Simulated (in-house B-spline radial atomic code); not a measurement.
# V³⁺: ionisation energy by several methods

Wanted: one ionisation energy, V³⁺ to configuration [Ar] 3d1, up the ladder of functionals.

The numbers are computed with in-house B-spline radial atomic code version 1 (scalar-relativistic (X2C), several functionals, spin-polarised; spherical all-electron atom at the radial basis limit), except any that are marked as measured or tabulated.

## (1) The system

```
element       : vanadium (Z = 23)
charge        : +3
electrons     : 20
configuration : [Ar] 3d2
nucleus       : Fermi, rms radius 3.600 fm
```

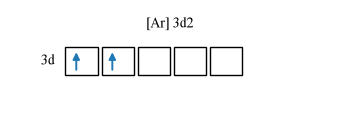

The shells outside the core, filled by Hund's rule for the drawing.

Where spins are not typed, each open shell is filled with up spins first.

## (2) exchange-only LDA

The run's settings:

```ini
Z = 23
electrons = 20.0
configuration = [Ar] 3d2
hamiltonian = x2c
method = lda,
spin_polarised = True
nucleus = fermi
rms_radius = 3.6002
mass_number = 51
atomic_mass = 50.943957664
speed_of_light = 137.035999084
```

## (3) LDA (PW92)

Settings: those of step 2 with these lines changed.

```diff
@@ -4,3 +4,3 @@
 hamiltonian = x2c
-method = lda,
+method = lda,pw
 spin_polarised = True
```

## (4) PW91

Settings: those of step 3 with these lines changed.

```diff
@@ -4,3 +4,3 @@
 hamiltonian = x2c
-method = lda,pw
+method = pw91,pw91
 spin_polarised = True
```

## (5) PBEsol

Settings: those of step 4 with these lines changed.

```diff
@@ -4,3 +4,3 @@
 hamiltonian = x2c
-method = pw91,pw91
+method = pbesol
 spin_polarised = True
```

## (6) Hartree-Fock

Settings: those of step 5 with these lines changed.

```diff
@@ -4,3 +4,3 @@
 hamiltonian = x2c
-method = pbesol
+method = hf
 spin_polarised = True
```

## (7) BLYP

Settings: those of step 6 with these lines changed.

```diff
@@ -4,3 +4,3 @@
 hamiltonian = x2c
-method = hf
+method = b88,lyp
 spin_polarised = True
```

## (8) revTPSS

Settings: those of step 7 with these lines changed.

```diff
@@ -4,3 +4,3 @@
 hamiltonian = x2c
-method = b88,lyp
+method = revtpss,revtpss
 spin_polarised = True
```

## (9) SCAN

Settings: those of step 8 with these lines changed.

```diff
@@ -4,3 +4,3 @@
 hamiltonian = x2c
-method = revtpss,revtpss
+method = scan,scan
 spin_polarised = True
```

**Question.** The tabulated ionisation energy is 46.709 ± 0.005 eV (measured; NIST Atomic Spectra Database). What does each method give, and which comes nearest?

The runs gave:

| method | rung | total energy (hartree) | ΔSCF (eV) | −ε highest (eV) | ΔSCF less tabulated (eV) |
| --- | --- | --- | --- | --- | --- |
| exchange-only LDA | LDA | -943.3145 | 45.303 | 36.628 (3d up) | -1.406 |
| LDA (PW92) | LDA | -945.0562 | 46.857 | 38.075 (3d up) | +0.148 |
| PW91 | GGA | -947.3239 | 46.748 | 37.970 (3d up) | +0.039 |
| PBEsol | GGA | -946.0263 | 46.603 | 37.837 (3d up) | -0.106 |
| BLYP | GGA | -947.3295 | 46.578 | 37.792 (3d up) | -0.131 |
| revTPSS | meta-GGA | -947.0119 | 46.306 | 37.571 (3d up) | -0.403 |
| SCAN | meta-GGA | -947.3456 | 46.313 | 37.676 (3d up) | -0.396 |
| Hartree-Fock | Hartree-Fock | -946.3828 | 45.180 | 46.472 (3d up) | -1.529 |

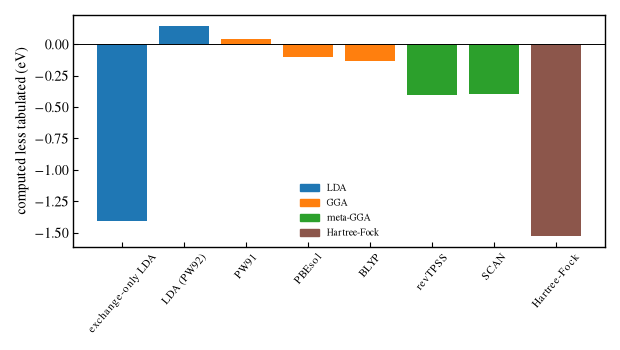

Error of each method against the tabulated value; one colour a rung.

The tabulated ionisation energy is 46.709 ± 0.005 eV (measured; NIST Atomic Spectra Database). PW91 comes nearest (+0.039 eV) and Hartree-Fock is farthest (-1.529 eV, 3.3 %). Mean absolute error by rung (exchange-only levels left out): LDA 0.15 eV, GGA 0.09 eV, meta-GGA 0.40 eV, Hartree-Fock 1.53 eV. Relativistic terms that these runs lack can be as large as the gaps between close methods, so the nearest may be so by luck. Open shells are averaged (over orientations, and over spins where the run is restricted), while tables refer to the lowest levels. For the semilocal functionals minus the highest level recovers only 81 % of their own ΔSCF value, a mark of self-interaction.

**Sources of the measured values.**

From NIST Atomic Spectra Database: ionisation energy of V³⁺ 46.709 ± 0.005 eV.

Cost: 8 timed runs behind this took 0.36 to 0.58 s of wall time each (median 0.39 s), on one thread (processor not recorded).
